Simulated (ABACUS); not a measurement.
Band-structure run of LaP

The run: band-structure run of LaP (2 atoms in the cell). Method and program: Kohn-Sham DFT of a periodic cell, PBEsol, PseudoDojo NC SR 0.4.1 PBE standard, no spin polarisation (ABACUS 3.10.1).

The structure derives from an entry of the Crystallography Open Database. It belongs to a series of runs on one base structure; here: bands on the converged density.

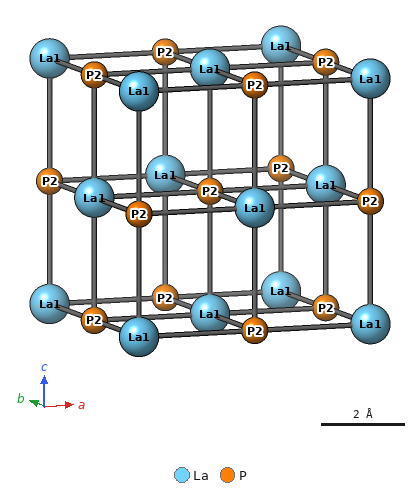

Figure 1. The input geometry (ball-and-stick view of the cell 4 times as large as that of the calculation, set on its symmetry axes, seen slightly off an axis; atoms are numbered from 1 in the order of the input). An atom can appear more than once, as a periodic image. Near neighbours in the periodic cell (some may lie outside the picture): La has 6 P at 3.01 Å; P has 6 La at 3.01 Å.

Input file
```
INPUT_PARAMETERS
suffix              LaP
calculation         nscf
basis_type          pw
pseudo_dir          ./
symmetry            -1
dft_functional      pbesol
ecutwfc             111.0
pseudo_rcut         7
nspin               1
nbands              18
ks_solver           dav
smearing_method     fd
smearing_sigma      0.00367493
scf_thr             1e-08
scf_nmax            100
mixing_type         broyden
mixing_beta         0.7
init_chg            file
pw_diag_thr         1e-07
out_band            1
kpar                4
```

File STRU
```
ATOMIC_SPECIES
La 138.9055 La.upf
P 30.9738 P.upf

LATTICE_CONSTANT
1.8897261246

LATTICE_VECTORS
-3.0125000000 0.0000000000 3.0125000000
0.0000000000 3.0125000000 3.0125000000
-3.0125000000 3.0125000000 0.0000000000

ATOMIC_POSITIONS
Direct

La
0.0
1
0.0000000000 0.0000000000 0.0000000000 1 1 1

P
0.0
1
0.5000000000 0.5000000000 0.5000000000 1 1 1
```

File KPT
```
K_POINTS
12
Line
0.00000000 0.00000000 0.00000000 10 // G
0.50000000 0.00000000 0.50000000 10 // X
0.50000000 0.25000000 0.75000000 10 // W
0.37500000 0.37500000 0.75000000 10 // K
0.00000000 0.00000000 0.00000000 10 // G
0.50000000 0.50000000 0.50000000 10 // L
0.62500000 0.25000000 0.62500000 10 // U
0.50000000 0.25000000 0.75000000 10 // W
0.50000000 0.50000000 0.50000000 10 // L
0.37500000 0.37500000 0.75000000 1 // K
0.62500000 0.25000000 0.62500000 10 // U
0.50000000 0.00000000 0.50000000 1 // X
```

Hardware: 4 threads of Intel Xeon (Granite Rapids), 64 GiB of memory available, shared host.

Run as:
```bash
OMP_NUM_THREADS=1 mpirun -np 4 abacus > log
```

Log
```
ABACUS v3.10.1

               Atomic-orbital Based Ab-initio Computation at UStc

 ------------------------------------------------------------------------------------

 READING GENERAL INFORMATION
                           global_out_dir = OUT.LaP/
                           global_in_card = INPUT
                               pseudo_dir = ./
                              orbital_dir =
                                    DSIZE = 4
                                    GSIZE = 1

 READING UNITCELL INFORMATION
                                    ntype = 2
                  lattice constant (Bohr) = 1.88973
              lattice constant (Angstrom) = 1

 READING ATOM TYPE 1
                               atom label = La
                      L=0, number of zeta = 1
                      L=1, number of zeta = 1
                      L=2, number of zeta = 1
             number of atom for this type = 1

 READING ATOM TYPE 2
                               atom label = P
                      L=0, number of zeta = 1
                      L=1, number of zeta = 1
                      L=2, number of zeta = 1
             number of atom for this type = 1

                        TOTAL ATOM NUMBER = 2
DIRECT COORDINATES
    atom                   x                   y                   z     mag                  vx                  vy                  vz
taud_La1            0.0000000000        0.0000000000        0.0000000000  0.0000        0.0000000000        0.0000000000        0.0000000000
taud_P1            0.5000000000        0.5000000000        0.5000000000  0.0000        0.0000000000        0.0000000000        0.0000000000

                          Volume (Bohr^3) = 368.984
                             Volume (A^3) = 54.6778

 Lattice vectors: (Cartesian coordinate: in unit of a_0)
              -3.0125                  +0             +3.0125
                   +0             +3.0125             +3.0125
              -3.0125             +3.0125                  +0
 Reciprocal vectors: (Cartesian coordinate: in unit of 2 pi/a_0)
            -0.165975           -0.165975           +0.165975
            +0.165975           +0.165975           +0.165975
            -0.165975           +0.165975           -0.165975
 The esolver type has been set to : ksdft_pw

                PAO radial cut off (Bohr) = 7

 Read in pseudopotential file is La.upf
                     pseudopotential type = NC
          exchange-correlation functional = PBE
                 nonlocal core correction = 1
                        valence electrons = 11
                                     lmax = 3
                           number of zeta = 4
                     number of projectors = 8
                           L of projector = 0
                           L of projector = 0
                           L of projector = 1
                           L of projector = 1
                           L of projector = 2
                           L of projector = 2
                           L of projector = 3
                           L of projector = 3
 XC functional updated to : pbesol
          exchange-correlation functional = PBESOL
                PAO radial cut off (Bohr) = 7

 Read in pseudopotential file is P.upf
                     pseudopotential type = NC
          exchange-correlation functional = PBE
                 nonlocal core correction = 1
                        valence electrons = 5
                                     lmax = 2
                           number of zeta = 2
                     number of projectors = 6
                           L of projector = 0
                           L of projector = 0
                           L of projector = 1
                           L of projector = 1
                           L of projector = 2
                           L of projector = 2
 XC functional updated to : pbesol
          exchange-correlation functional = PBESOL
     initial pseudo atomic orbital number = 14

 SETUP THE ELECTRONS NUMBER
            electron number of element La = 11
      total electron number of element La = 11
             electron number of element P = 5
       total electron number of element P = 5
            AUTOSET number of electrons:  = 16
                           occupied bands = 8
                                   NBANDS = 18
                                   NLOCAL = 18

%%%%%%%%%%%%%%%%%%%%%%%%%%%%%%%%%%%%%%%%%%%%%%%%%%%%%%%%%%%%%%%%%%%%%%%%%%%%%%%%%%%%%%%%%%%%%%%%%%%%%%%%%%
 Warning: the number of valence electrons in pseudopotential > 3 for La: [Xe] 5d1 6s2
 Pseudopotentials with additional electrons can yield (more) accurate outcomes, but may be less efficient.
 If you're confident that your chosen pseudopotential is appropriate, you can safely ignore this warning.
%%%%%%%%%%%%%%%%%%%%%%%%%%%%%%%%%%%%%%%%%%%%%%%%%%%%%%%%%%%%%%%%%%%%%%%%%%%%%%%%%%%%%%%%%%%%%%%%%%%%%%%%%%

 SETUP THE PLANE WAVE BASIS
 energy cutoff for charge/potential (unit:Ry) = 444
            fft grid for charge/potential = [ 54, 54, 54 ]
                        fft grid division = [ 1, 1, 1 ]
        big fft grid for charge/potential = [ 54, 54, 54 ]
                                     nbxx = 157464
                                     nrxx = 157464

 SETUP PLANE WAVES FOR CHARGE/POTENTIAL
                    number of plane waves = 58119
                         number of sticks = 1969

 PARALLEL PW FOR CHARGE/POTENTIAL
     PROC   COLUMNS(POT)             PW
        1           1969          58119
 --------------- sum -------------------
        1           1969          58119
                            number of |g| = 489
                                  max |g| = 40.1095
                                  min |g| = 0

----------- Double Check Mixing Parameters Begin ------------
mixing_type: broyden
mixing_beta: 0.7
mixing_gg0: 1
mixing_gg0_min: 0.1
mixing_ndim: 8
----------- Double Check Mixing Parameters End ------------

 SETUP K-POINTS
                                    nspin = 1
                                   nkstot = 102
K-POINTS DIRECT COORDINATES
 KPOINTS    DIRECT_X    DIRECT_Y    DIRECT_Z  WEIGHT
       1  0.00000000  0.00000000  0.00000000  1.0000
       2  0.05000000  0.00000000  0.05000000  1.0000
       3  0.10000000  0.00000000  0.10000000  1.0000
       4  0.15000000  0.00000000  0.15000000  1.0000
       5  0.20000000  0.00000000  0.20000000  1.0000
       6  0.25000000  0.00000000  0.25000000  1.0000
       7  0.30000000  0.00000000  0.30000000  1.0000
       8  0.35000000  0.00000000  0.35000000  1.0000
       9  0.40000000  0.00000000  0.40000000  1.0000
      10  0.45000000  0.00000000  0.45000000  1.0000
      11  0.50000000  0.00000000  0.50000000  1.0000
      12  0.50000000  0.02500000  0.52500000  1.0000
      13  0.50000000  0.05000000  0.55000000  1.0000
      14  0.50000000  0.07500000  0.57500000  1.0000
      15  0.50000000  0.10000000  0.60000000  1.0000
      16  0.50000000  0.12500000  0.62500000  1.0000
      17  0.50000000  0.15000000  0.65000000  1.0000
      18  0.50000000  0.17500000  0.67500000  1.0000
      19  0.50000000  0.20000000  0.70000000  1.0000
      20  0.50000000  0.22500000  0.72500000  1.0000
      21  0.50000000  0.25000000  0.75000000  1.0000
      22  0.48750000  0.26250000  0.75000000  1.0000
      23  0.47500000  0.27500000  0.75000000  1.0000
      24  0.46250000  0.28750000  0.75000000  1.0000
      25  0.45000000  0.30000000  0.75000000  1.0000
      26  0.43750000  0.31250000  0.75000000  1.0000
      27  0.42500000  0.32500000  0.75000000  1.0000
      28  0.41250000  0.33750000  0.75000000  1.0000
      29  0.40000000  0.35000000  0.75000000  1.0000
      30  0.38750000  0.36250000  0.75000000  1.0000
[... 72 further k points ...]

           k-point number in this process = 26
       minimum distributed K point number = 25

[... K-POINTS CARTESIAN COORDINATES: 26 rows ...]

[... K-POINTS DIRECT COORDINATES: 26 rows ...]

 SETUP PLANE WAVES FOR WAVE FUNCTIONS
     energy cutoff for wavefunc (unit:Ry) = 111
              fft grid for wave functions = [ 54, 54, 54 ]
                    number of plane waves = 8657
                         number of sticks = 559

 PARALLEL PW FOR WAVE FUNCTIONS
     PROC   COLUMNS(POT)             PW
        1            559           8657
 --------------- sum -------------------
        1            559           8657

 SETUP NONLOCAL PSEUDOPOTENTIALS IN PLANE WAVE BASIS
 La non-local projectors:
 projector 1 L=0
 projector 2 L=0
 projector 3 L=1
 projector 4 L=1
 projector 5 L=2
 projector 6 L=2
 projector 7 L=3
 projector 8 L=3
 P non-local projectors:
 projector 1 L=0
 projector 2 L=0
 projector 3 L=1
 projector 4 L=1
 projector 5 L=2
 projector 6 L=2
      TOTAL NUMBER OF NONLOCAL PROJECTORS = 50

 Init Non-Local PseudoPotential table :
 Init Non-Local-Pseudopotential done.

                                     npwx = 7391

 Make real space PAO into reciprocal space.
       max mesh points in Pseudopotential = 701
     dq(describe PAO in reciprocal space) = 0.01
                                    max q = 1269

 number of pseudo atomic orbitals for La is 4
WARNING: norm of atomic wavefunction # 2 of atomic type La is 0.999998, renormalized
WARNING: norm of atomic wavefunction # 3 of atomic type La is 0.993156, renormalized
WARNING: norm of atomic wavefunction # 4 of atomic type La is 0.96725, renormalized

 number of pseudo atomic orbitals for P is 2
WARNING: norm of atomic wavefunction # 1 of atomic type P is 0.999978, renormalized
WARNING: norm of atomic wavefunction # 2 of atomic type P is 0.998948, renormalized

 -------------------------------------------
 NONSELF-CONSISTENT
 -------------------------------------------
                                 init_chg = file
 try to read charge from file
 Read in the charge density: OUT.LaP//LaP-CHARGE-DENSITY.restart

 PW ALGORITHM --------------- ION=   1  ELEC=   1--------------------------------

 k(1/102) Iter steps (avg)=27 threshold=1e-07
 k(2/102) Iter steps (avg)=36 threshold=1e-07
 k(3/102) Iter steps (avg)=32 threshold=1e-07
 k(4/102) Iter steps (avg)=29 threshold=1e-07
 k(5/102) Iter steps (avg)=29 threshold=1e-07
 k(6/102) Iter steps (avg)=31 threshold=1e-07
 k(7/102) Iter steps (avg)=25 threshold=1e-07
 k(8/102) Iter steps (avg)=26 threshold=1e-07
 k(9/102) Iter steps (avg)=25 threshold=1e-07
 k(10/102) Iter steps (avg)=22 threshold=1e-07
 k(11/102) Iter steps (avg)=23 threshold=1e-07
 k(12/102) Iter steps (avg)=28 threshold=1e-07
 k(13/102) Iter steps (avg)=24 threshold=1e-07
 k(14/102) Iter steps (avg)=24 threshold=1e-07
 k(15/102) Iter steps (avg)=24 threshold=1e-07
 k(16/102) Iter steps (avg)=21 threshold=1e-07
 k(17/102) Iter steps (avg)=22 threshold=1e-07
 k(18/102) Iter steps (avg)=24 threshold=1e-07
 k(19/102) Iter steps (avg)=24 threshold=1e-07
 k(20/102) Iter steps (avg)=25 threshold=1e-07
 k(21/102) Iter steps (avg)=27 threshold=1e-07
 k(22/102) Iter steps (avg)=31 threshold=1e-07
 k(23/102) Iter steps (avg)=23 threshold=1e-07
 k(24/102) Iter steps (avg)=26 threshold=1e-07
 k(25/102) Iter steps (avg)=25 threshold=1e-07
 k(26/102) Iter steps (avg)=26 threshold=1e-07
[... levels at 26 k points of this process ...]

 Density error is 0.00000000000
                          Error Threshold = 1.00000000000e-07
----------------------------------------------------------
     Energy           Rydberg                 eV
----------------------------------------------------------
 E_KohnSham     -84.0738208060       -1143.8830155932
 E_KS(sigma->0) -84.0733511323       -1143.8766253545
 E_Harris       -84.0738208060       -1143.8830155932
 E_band         -2.6169721535        -35.6057327950
 E_one_elec     -2.3734269557        -32.2921303847
 E_Hartree      8.3202714937         113.2031012213
 E_xc           -20.6987866490       -281.6214401124
 E_Ewald        -69.3209393476       -943.1597658400
 E_entropy(-TS) -0.0009393474        -0.0127804774
 E_descf        0.0000000000         0.0000000000
 E_exx          0.0000000000         0.0000000000
 E_Fermi        0.6680803968         9.0897001180
----------------------------------------------------------

 charge density convergence is achieved
 final etot is -1143.8830156 eV
 EFERMI = 9.0897001180 eV

 STATE ENERGY(eV) AND OCCUPATIONS    NSPIN == 1
 1/26 kpoint (Cartesian) = 0.0000 0.0000 0.0000 (7391 pws)
       1       -22.6204      0.0196078
       2       -6.18637      0.0196078
       3       -6.18637      0.0196078
       4       -6.18637      0.0196078
       5      -0.159219      0.0196078
       6        9.12200     0.00674257
       7        9.12200     0.00674257
       8        9.12200     0.00674254
       9        10.7285    1.14355e-16
      10        10.7285    1.14355e-16
      11        10.7285    1.14355e-16
      12        11.6013    3.00005e-24
      13        11.6013    3.00005e-24
      14        11.7077    3.57383e-25
      15        12.2892    3.17497e-30
      16        12.2892    3.17497e-30
      17        12.9916    2.51967e-36
      18        12.9916    2.51959e-36

 2/26 kpoint (Cartesian) = -0.016598 0.0000 0.0000 (7351 pws)
       1       -22.6188      0.0196078
       2       -6.20633      0.0196078
       3       -6.19143      0.0196078
       4       -6.19143      0.0196078
       5      -0.112473      0.0196078
       6        8.83114      0.0194971
       7        9.07435      0.0112972
       8        9.07435      0.0112972
       9        10.6321    7.85109e-16
      10        10.8334    1.40276e-17
      11        10.8334    1.40276e-17
      12        11.6150    2.27810e-24
      13        11.7280    2.38111e-25
      14        11.7599    1.25629e-25
      15        12.2950    2.82985e-30
      16        12.2972    2.70440e-30
      17        12.2972    2.70412e-30
      18        12.9659    4.20951e-36

 3/26 kpoint (Cartesian) = -0.033195 0.0000 0.0000 (7319 pws)
       1       -22.6141      0.0196078
       2       -6.26150      0.0196078
       3       -6.20611      0.0196078
       4       -6.20611      0.0196078
       5      0.0147634      0.0196078
       6        8.23307      0.0196078
       7        8.96953      0.0179820
       8        8.96953      0.0179820
       9        10.4002    8.12564e-14
      10        11.0959    7.35767e-20
      11        11.0959    7.35767e-20
      12        11.6544    1.03742e-24
      13        11.8682    1.44140e-26
      14        11.8831    1.07056e-26
      15        12.3130    1.97383e-30
      16        12.3228    1.62230e-30
      17        12.3228    1.62202e-30
      18        13.0445    8.74496e-37

 4/26 kpoint (Cartesian) = -0.049793 0.0000 0.0000 (7295 pws)
       1       -22.6068      0.0196078
       2       -6.33991      0.0196078
       3       -6.22889      0.0196078
       4       -6.22889      0.0196078
       5       0.185886      0.0196078
       6        7.64319      0.0196078
       7        8.86630      0.0193855
       8        8.86630      0.0193855
       9        10.1125    2.55926e-11
      10        11.4128    1.30166e-22
      11        11.4128    1.30166e-22
      12        11.7133    3.18988e-25
      13        11.9549    2.54210e-27
      14        11.9742    1.73089e-27
      15        12.3456    1.02898e-30
      16        12.3691    6.43096e-31
      17        12.3691    6.43095e-31
      18        13.1997    3.91890e-38

 5/26 kpoint (Cartesian) = -0.066390 0.0000 0.0000 (7319 pws)
       1       -22.5976      0.0196078
       2       -6.42714      0.0196078
       3       -6.25746      0.0196078
       4       -6.25746      0.0196078
       5       0.348578      0.0196078
       6        7.21049      0.0196078
       7        8.79635      0.0195525
       8        8.79635      0.0195525
       9        9.81631    9.57637e-09
      10        11.6858    5.53355e-25
      11        11.6858    5.53355e-25
      12        11.7823    8.02444e-26
      13        11.9838    1.42854e-27
      14        12.0580    3.23561e-28
      15        12.3960    3.74995e-31
      16        12.4340    1.75302e-31
      17        12.4340    1.75302e-31
      18        13.4366    3.43598e-40

 6/26 kpoint (Cartesian) = -0.082988 0.0000 0.0000 (7331 pws)
       1       -22.5875      0.0196078
       2       -6.51055      0.0196078
       3       -6.28895      0.0196078
       4       -6.28895      0.0196078
       5       0.451215      0.0196078
       6        7.00871      0.0196078
       7        8.76860      0.0195760
       8        8.76860      0.0195760
       9        9.53823    2.49156e-06
      10        11.8500    2.07450e-26
      11        11.8662    1.49926e-26
      12        11.8662    1.49926e-26
      13        11.9965    1.10799e-27
      14        12.1187    9.61179e-29
      15        12.4668    9.10267e-32
      16        12.5028    4.43173e-32
      17        12.5028    4.43173e-32
      18        13.7216    1.14985e-42

[... levels at 20 further k points ...]

 --------------------------------------------
 !FINAL_ETOT_IS -1143.883015593199 eV
 --------------------------------------------

 Output bands in file: OUT.LaP/BANDS_1.dat
```

Standard output
```
ABACUS v3.10.1

               Atomic-orbital Based Ab-initio Computation at UStc

 dft_functional readin is: pbesol
 dft_functional in pseudopot file is: PBE
 Please make sure this is what you need
 dft_functional readin is: pbesol
 dft_functional in pseudopot file is: PBE
 Please make sure this is what you need

%%%%%%%%%%%%%%%%%%%%%%%%%%%%%%%%%%%%%%%%%%%%%%%%%%%%%%%%%%%%%%%%%%%%%%%%%%%%%%%%%%%%%%%%%%%%%%%%%%%%%%%%%
 Warning: the number of valence electrons in pseudopotential > 3 for La: [Xe] 5d1 6s2
 Pseudopotentials with additional electrons can yield (more) accurate outcomes, but may be less efficient.
 If you're confident that your chosen pseudopotential is appropriate, you can safely ignore this warning.
%%%%%%%%%%%%%%%%%%%%%%%%%%%%%%%%%%%%%%%%%%%%%%%%%%%%%%%%%%%%%%%%%%%%%%%%%%%%%%%%%%%%%%%%%%%%%%%%%%%%%%%%%

 UNIFORM GRID DIM        : 54 * 54 * 54
 UNIFORM GRID DIM(BIG)   : 54 * 54 * 54
 ---------------------------------------------------------
 ---------------------------------------------------------
 SPIN    KPOINTS         PROCESSORS  THREADS
 1       102             4           4
 ---------------------------------------------------------
 Use plane wave basis
 ---------------------------------------------------------
 ELEMENT NATOM       XC
 La      1
 P       1
 ---------------------------------------------------------
 Initial plane wave basis and FFT box
 ---------------------------------------------------------
 -------------------------------------------
 NONSELF-CONSISTENT :
 -------------------------------------------
 START CHARGE      : file
 ITER       ETOT/eV          EDIFF/eV         DRHO     TIME/s
 DA1     -1.14388302e+03   0.00000000e+00   0.0000e+00  30.05
```

Key numbers

- outcome: converged
- space group (tolerance 0.01 Å): Fm-3m (225)
- electrons treated: 16
- wall time: 31 s (CPU time 2 min)
- peak memory: 0.68 GiB
